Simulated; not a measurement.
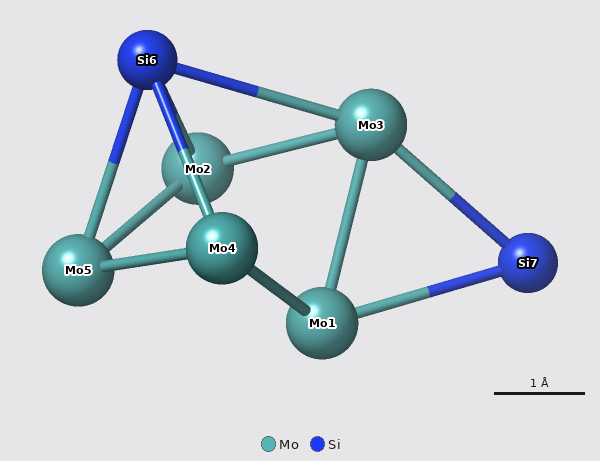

Fig. 1: The structure as given in the input (ball-and-stick view, seen at a tilt; atoms are numbered from 1 in the order of the input). Sticks mark near contacts.

## Single-point calculation of Mo5Si2 (charge −1)

The run: single-point calculation of Mo5Si2, charge −1, multiplicity 2. Method and program: UKS PBE-D4/def2-SVPD.

The geometry comes from this level: PBE-D4/def2-SVPD.

## Input
```yaml
crystal:
  periodic: [false, false, false]
  atoms:
    - {symbol: Mo, position_ang: [1.366296, -0.176047, 0.440805]}
    - {symbol: Mo, position_ang: [-0.119174, 1.584421, -0.678144]}
    - {symbol: Mo, position_ang: [-0.702242, 0.320918, 1.291053]}
    - {symbol: Mo, position_ang: [-0.120652, -1.787060, -0.587793]}
    - {symbol: Mo, position_ang: [0.328486, -0.289662, -2.191656]}
    - {symbol: Si, position_ang: [-1.931974, -0.091025, -1.103555]}
    - {symbol: Si, position_ang: [1.179259, 0.438455, 2.829281]}
basis:
  gaussian: {orbitals: def2-SVPD, initial_orbitals: start.molden}
total_charge: -1
magnetization: {spin_polarized: true, initial_magnetization: 1}
hamiltonian: {xc: pbe, dispersion: d4}
scf: {omitted_lower_state_checks: [starts]}
output: {orbitals: {seedname: orbitals}}
```

Hardware: 4 threads of Arm Neoverse V2, 23 GiB of memory available, shared host.

Command:
```bash
dft run in.yaml --threads 4 --pin off --events-out ev --progress --plain --max-ram 4787MiB
```

## Output
```
Functional definition: PBE
  name "PBE"
  cite "Perdew, Burke & Ernzerhof, Phys. Rev. Lett. 77, 3865 (1996) doi:10.1103/PhysRevLett.77.3865"
  parent pbe
  parameter kappa = 0.804
  parameter beta = 0.06672455060314922
  exchange = pbe_x(kappa = kappa, mu = beta*pi^2/3)
  correlation = pbe_c(beta = beta)
these checks for a lower state are left out or cut short: starts
1986 factors; their error is unknown
mean field evaluation 1: about -25026.6565 eV, gradient 9.0e0 eV
mean field evaluation 2: about -25027.0038 eV, gradient 7.2e-1 eV
mean field evaluation 4: about -25027.0340 eV, gradient 2.6e-1 eV
mean field evaluation 8: about -25027.0372 eV, gradient 2.6e-5 eV
mean field evaluation 16: about -25027.0372 eV, gradient 4.9e-6 eV
mean field -25027.03724068 eV, -919.7266546599 hartree, gradient 4.9e-6 eV, S^2 0.793999; 0 other end points of the search recorded, 0 dependent functions left out
reference -25027.03727885 eV, -919.7266560626 hartree; 50, 49 occupied and 168, 169 virtual orbitals, 1986 factors
Total energy: -25027.74187222 eV, -919.7525493915 hartree
Checks for a lower state left out: starts
```

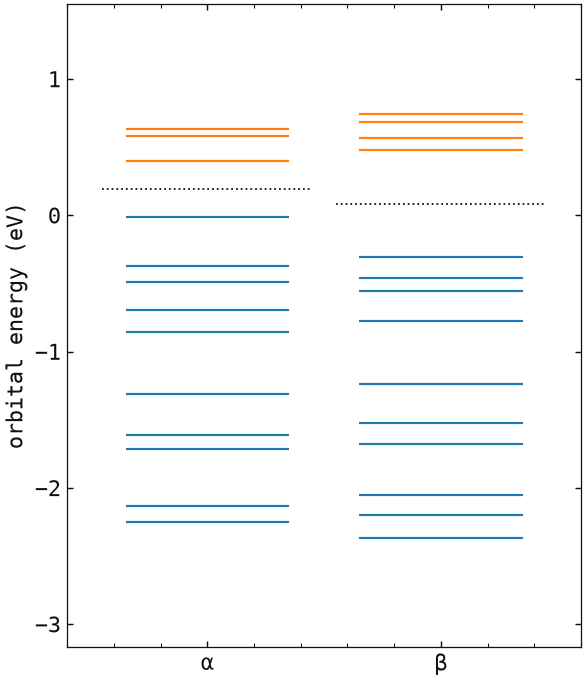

Fig. 2: Orbital energies near the frontier for α and β spins; the dotted line parts filled from empty levels, and levels within 0.02 eV of each other stand side by side. α: highest filled −0.02 eV, lowest empty 0.40 eV, 0.42 eV apart; β: highest filled −0.30 eV, lowest empty 0.48 eV, 0.78 eV apart.

## Key numbers

```json
{"quantity": "outcome", "value": "converged"}
{"quantity": "total energy", "value": "−25027.7419 eV"}
{"quantity": "mean-field energy", "value": "−25027.0373 eV"}
{"quantity": "dispersion energy", "value": "−0.7046 eV"}
{"quantity": "⟨S²⟩", "value": "0.794"}
{"quantity": "SCF solution under orbital rotations", "value": "stable"}
{"quantity": "HOMO (either spin)", "value": "−0.02 eV"}
{"quantity": "LUMO (either spin)", "value": "0.40 eV"}
{"quantity": "wall time", "value": "21 s (CPU time 81 s)"}
{"quantity": "peak memory", "value": "0.54 GiB"}
```
